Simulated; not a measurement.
## Run report: CuTe, single-point calculation

CuTe (Pmmn, 4 atoms in the cell), computed with DFT LDA, scalar-relativistic, plane waves, PAW, no spin polarisation.

The structure derives from an entry of the Crystallography Open Database. It belongs to a series of runs on one base structure; here: no spin polarisation. Figures and captions count atoms from 1; the log counts them from 0 in places.

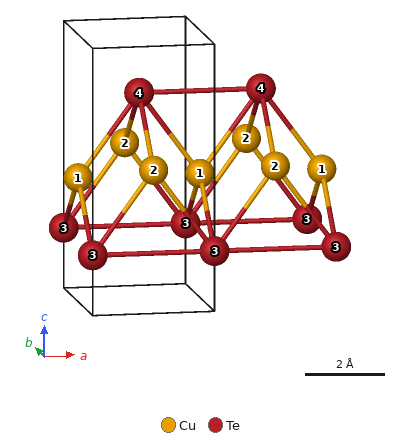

**Figure 1.** The structure as given in the input (ball-and-stick view of the cell of the calculation, repeated 2 × 1 × 1, seen slightly off an axis; atoms are numbered from 1 in the order of the input). An atom can appear more than once, as a periodic image.

## Results in brief

| quantity | value |
| --- | --- |
| outcome | converged |
| space group (tolerance 0.01 Å) | Pmmn (59) |
| electrons treated | 70 |
| free energy | −26765.9898 eV |
| Fermi energy | 11.622 eV |
| gap on the k-point mesh | none (metallic) |
| pressure | −0.31 GPa |
| largest force (length of the vector) | 0.013 eV/Å |
| hardware | 4 threads of Arm Neoverse V2, 24 GiB of memory available, shared host |
| wall time | 6.6 s (CPU time 26 s) |
| peak memory | 0.63 GiB |

## Input file
```yaml
crystal:
  lattice:
    - [3.1599923807, 0.0, 0.0]
    - [0.0, 3.9052947735, 0.0]
    - [0.0, 0.0, 6.927426161]
  atoms:
    - { symbol: Cu, position: [0.0, 0.5, 0.4643060481] }
    - { symbol: Cu, position: [0.5, 0.0, 0.5356939519] }
    - { symbol: Te, position: [0.0, 0.0, 0.2255796281] }
    - { symbol: Te, position: [0.5, 0.5, 0.7744203719] }
basis:
  ecutwfc: 420
  ecutrho_ratio: 4
kpoints:
  mp_grid: { grid: [12, 8, 6] }
hamiltonian:
  xc: lda
scf:
  occupations: { method: gaussian, width: 0.05 }
output:
  forces: true
  stress: true
  eigenvalues: true
```

Run as:
```bash
dft run input.yaml --threads 4 --pin off --max-ram 9216MiB --backend cpu --events-out ev --progress --plain --runs-dir out
```

## Log
```
Engine: dft, aarch64-unknown-linux-gnu
Pseudopotentials: kind: paw
Pseudopotential: Cu, paw, valence charge 19, recommended cutoff 420 eV (normal), Cu.paw
Pseudopotential: Te, paw, valence charge 16, recommended cutoff 420 eV (normal), Te.paw
Functional definition: SPW92
  exchange = slater_x
  correlation = pw_c
Crystal: 4 atoms, lattice volume = 85.489 Å³
Basis set: ecut = 420 eV, 1705 PW (Γ)
Bands: 42, of which v1, the nominal top of the filled ones, is band 35 counted from 1 (34 counted from 0)
Symmetry: 8 space group operations
Space group: Pmmn (ITA 59), of the structure as read, at distance tolerance 4.4e-5 Å
k-points: 140 of 576
Non-local potential: Cu, projectors of the file, l = 0: 3, l = 1: 2, l = 2: 3, l = 3: 1
Non-local potential: Te, projectors of the file, l = 0: 2, l = 1: 2, l = 2: 2, l = 3: 2
PAW form: soft (Blöchl's): semilocal exchange-correlation on the pseudo side does not see the compensation charge
PAW frozen core: Cu, regenerated for the run's functional, and the local potential with it (the file was generated under x = pbe(κ = 0.804, μ = 0.2195149727645171), c = pbe(β = 0.06672455060314922))
PAW frozen core: Te, regenerated for the run's functional, and the local potential with it (the file was generated under x = pbe(κ = 0.804, μ = 0.2195149727645171), c = pbe(β = 0.06672455060314922))
PAW one-centre angular grid: Cu, 590 points (default); XC on 64 Gauss nodes
PAW one-centre angular grid: Te, 590 points (default); XC on 64 Gauss nodes
Initial density: superposition of atomic densities (neutral atoms: chi_scale 0, normalization atom), corrected by the library's trained network
Initial wavefunctions: pseudopotential atomic-orbital guess
Functional: x = slater, c = lda
SCF iter   1: F=—  HF=-26766.007963 eV  |F-HF|=—  |Δ(HF+E_count)|=         —  Δρ=1.33e-2  dr2=7.61e-2  ethr=1.77e-3  ⟨swp⟩=6.6  Hψ=23541  notcnv=0  defer=60
preconditioner: auto → LDOS  [metal: Δε(μ)=0.015 eV  Ē_g=8.843 eV  σ=0.050 eV  W_gap=0.17  n_scr=24 (ndim 8)  ℏωp=23.4 eV  f_vac=0.067  D(μ)=1.32/eV (n_scr^D=4)  β→1.0]
SCF iter   2: F=—  HF=-26766.051728 eV  |F-HF|=—  |Δ(HF+E_count)|=   4.38e-2  Δρ=2.05e-2  dr2=1.96e-1  ethr=1.09e-4  ⟨swp⟩=2.1  Hψ=12580  notcnv=0  defer=319
SCF iter   3: F=—  HF=-26765.994433 eV  |F-HF|=—  |Δ(HF+E_count)|=   5.73e-2  Δρ=5.45e-3  dr2=1.59e-2  ethr=1.09e-4  ⟨swp⟩=2.3  Hψ=11176  notcnv=0  defer=319
SCF iter   4: F=—  HF=-26765.989953 eV  |F-HF|=—  |Δ(HF+E_count)|=   4.48e-3  Δρ=1.24e-3  dr2=8.61e-4  ethr=2.28e-5  ⟨swp⟩=2.0  Hψ=9400  notcnv=0  defer=319
SCF iter   5: F=—  HF=-26765.989788 eV  |F-HF|=—  |Δ(HF+E_count)|=   1.66e-4  Δρ=3.18e-4  dr2=5.68e-5  ethr=1.23e-6  ⟨swp⟩=2.1  Hψ=7321  notcnv=0  defer=319
SCF iter   6: F=—  HF=-26765.989772 eV  |F-HF|=—  |Δ(HF+E_count)|=   1.57e-5  Δρ=5.77e-5  dr2=2.74e-6  ethr=8.11e-8  ⟨swp⟩=2.4  Hψ=9018  notcnv=0  defer=319
SCF iter   7: F=-26765.989771 eV  HF=-26765.989771 eV  |F-HF|=5.13e-8  |Δ(HF+E_count)|=   4.45e-7  Δρ=8.88e-6  dr2=6.67e-8  ethr=1.43e-10  ⟨swp⟩=8.8  Hψ=29111  notcnv=0
SCF 1 converged in 7 iterations: F = -26765.989771 eV  dr2 = 6.67e-8
  greatest PAW one-centre occupation: 1.000 electrons in one spin orbital (limit 2), on the Cu atom at site 1 (counted from 0), in its partial waves of l = 0
```

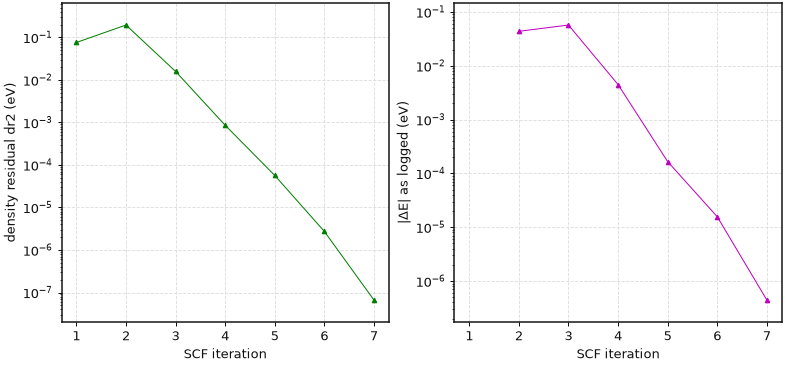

**Figure 2.** Convergence of the self-consistent field: density residual dr2 and size of the energy change against the SCF iteration. The residual comes down, with one marked jump up, by a factor of about 2.5, at step 2.

```
SCF converged after 7 iterations
Free energy (F): -26765.989771 eV
Harris-Foulkes:  -26765.989771 eV  (|F-HF|=5.13e-8)
Internal energy: -26765.988301 eV  (E = F + TS)
E sigma→0 (E₀):  -26765.989036 eV
Entropy (-TS):   -0.001470 eV (-0.367 meV/atom)
Fermi energy:    11.622328 eV
--- Per-component energies (eV) ---
  E_band       = -1361.393813
  E_kinetic    = 967.871514
  E_local      = -15548.059717  (includes V_loc(G=0)·N_el)
  E_nonlocal   = 186.709468
  E_hartree    = 7577.676507
  E_xc         = -426.887549
  E_vxc        = -442.139418  (∫ρ·V_xc dr)
  E_paw        = -12213.130847  (= ΣΔE_a)
  E_vpaw       = -1681.093162  (= ΣTr[D̂ρ^β])
  E_aug_tail   = 0.000056  (compensation charges beyond the density's cutoff)
  E_ewald      = -7312.424374
  E_core_change = 2.256643  (= ΣΔE_core)
  E_smearing   = -0.001470  (= −TS)
  E_closure    = -0.000000  (closes the sum)
  Σ components = -26765.989771   (vs F -26765.989771, Δ=0.00e0)
--- Forces (eV/Å), atoms counted from 1 ---
  atom   1  Cu     0.00000000     0.00000000    -0.00401865
  atom   2  Cu    -0.00000000     0.00000000     0.00401865
  atom   3  Te     0.00000000     0.00000000     0.01340897
  atom   4  Te    -0.00000000     0.00000000    -0.01340897
  max |Σ_I F_I| component: 0.00e0 eV/Å
--- Stress (GPa, compression-positive) ---
       -0.312369       0.000000      -0.000000
        0.000000      -0.265538       0.000000
       -0.000000       0.000000      -0.338060
  P = ⅓ Tr σ = -0.3053 GPa (-3.053 kbar)
--- Band table (eV; the first three rows and the last of 140) ---
  k-point 0: bands = ["-100.4273", "-100.4179", "-58.3039", "-58.2967", "-58.2910", "-58.2412", "-58.2034", "-58.1657", "-25.5554", "-25.5553", "-25.4888", "-25.4874", "-25.4698", "-25.4693", "-25.4169", "-25.4142", "-25.4094", "-25.4088", "-1.9353", "-0.8288", "4.5689", "6.9209", "7.1048", "7.7058", "8.1279", "8.1919", "8.2786", "8.3437", "8.7860", "9.1420", "9.3743", "9.6621", "10.4932", "12.0349", "12.9989", "13.4337", "14.5519", "14.6411", "15.5818", "16.7570", "18.6187", "19.2928"]
  k-point 1: bands = ["-100.4273", "-100.4179", "-58.3039", "-58.2967", "-58.2910", "-58.2412", "-58.2034", "-58.1657", "-25.5554", "-25.5553", "-25.4888", "-25.4874", "-25.4698", "-25.4693", "-25.4169", "-25.4142", "-25.4093", "-25.4088", "-1.8832", "-0.9197", "4.7568", "6.8393", "7.0868", "7.7058", "8.0635", "8.1899", "8.3546", "8.3714", "8.7861", "9.1417", "9.4222", "9.6621", "10.1056", "11.8573", "13.0607", "13.8825", "14.5345", "14.6127", "15.8576", "16.4947", "18.6881", "19.5280"]
  k-point 2: bands = ["-100.4273", "-100.4179", "-58.3039", "-58.2967", "-58.2910", "-58.2412", "-58.2034", "-58.1657", "-25.5554", "-25.5553", "-25.4888", "-25.4874", "-25.4698", "-25.4693", "-25.4168", "-25.4142", "-25.4092", "-25.4089", "-1.7406", "-1.1360", "5.2341", "6.5664", "7.0531", "7.7058", "7.9764", "8.1860", "8.4215", "8.4910", "8.7862", "9.1413", "9.4796", "9.5394", "9.6621", "11.5194", "13.2138", "14.2969", "14.4746", "14.8471", "16.2851", "16.4394", "18.7920", "19.4018"]
  k-point 139: bands = ["-100.4224", "-100.4224", "-58.2936", "-58.2936", "-58.2817", "-58.2817", "-58.1791", "-58.1791", "-25.5080", "-25.5080", "-25.4898", "-25.4898", "-25.4833", "-25.4833", "-25.4152", "-25.4152", "-25.4026", "-25.4026", "1.0511", "1.0511", "5.6871", "5.6871", "7.3324", "7.3324", "7.7967", "7.7967", "8.0206", "8.0206", "8.5043", "8.5043", "9.1162", "9.1162", "9.3944", "9.3944", "10.0652", "10.0652", "15.2215", "15.2215", "15.3917", "15.3917", "16.8704", "16.8704"]
```

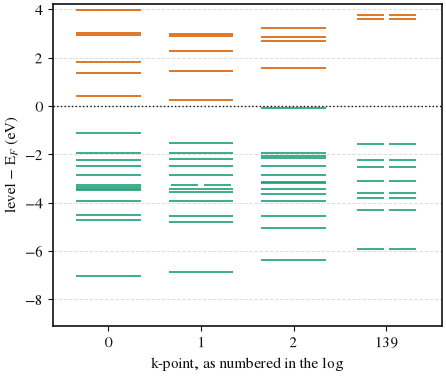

**Figure 3.** Kohn–Sham levels near the Fermi level (dotted) at the few k-points that the log prints; levels within 0.02 eV of each other stand side by side. The system is metallic on the full mesh.
